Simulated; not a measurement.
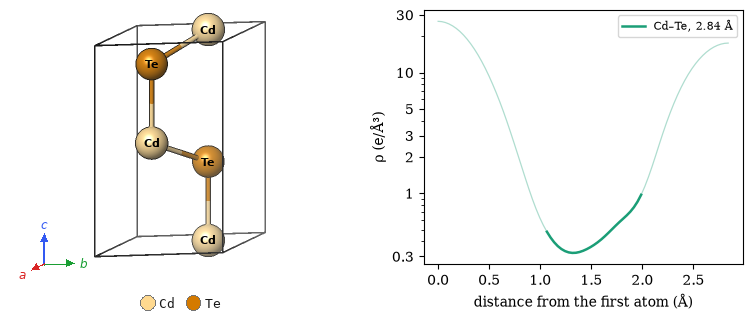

*CdTe. Valence electron density along straight lines between neighbouring atoms. Thin, pale parts lie inside the atomic spheres. The structure is drawn too.*

Space group P6₃mc; a structure from a database of computed crystals, not necessarily the ambient phase.

Theory: DFT PBEsol, plane waves, PAW.

The density is the valence pseudo-density of a PAW calculation; it isn't the true density close to the nuclei.

Input

```
crystal:
  lattice:
    - [4.633267, 0.0, 0.0]
    - [-2.316634, 4.012527, 0.0]
    - [0.0, 0.0, 7.602432]
  atoms:
    - { symbol: Cd, position: [0.3333333333333333, 0.6666666666666666, 0.000365] }
    - { symbol: Cd, position: [0.6666666666666666, 0.3333333333333333, 0.500365] }
    - { symbol: Te, position: [0.3333333333333333, 0.6666666666666666, 0.374635] }
    - { symbol: Te, position: [0.6666666666666666, 0.3333333333333333, 0.874635] }
kpoints:
  mp_grid:
    grid: [6, 6, 4]
    shift: [0.0, 0.0, 0.0]
  band_path:
    path:
      - [0.0, 0.0, 0.0]
      - [0.5, 0.0, 0.0]
      - [0.33333, 0.33333, 0.0]
      - [0.0, 0.0, 0.0]
      - [0.0, 0.0, 0.5]
    npoints: 10
hamiltonian:
  xc: pbesol
  pseudopotentials:
    kind: paw
scf:
  n_extra_bands: 10
  occupations:
    method: fixed
output:
  write_density: true
  write_potential: true
  volumetric_format: [xsf, npy]
```

Command:

```sh
python run_bands.py
```

Below, planes, directions and counts refer to the conventional cell (a = 4.63 Å, b = 4.63 Å, c = 7.60 Å, α = 90.00°, β = 90.00°, γ = 120.00°).

What can be read from the curves?

Answer. Cd–Te (2.84 Å): the density is about 0.33 e/Å³ at the midpoint.

Run time: the run behind this (4 atoms in its input) took 32 s of wall time on one thread of Arm Neoverse V1. The host was shared with other jobs. The program was a development build.
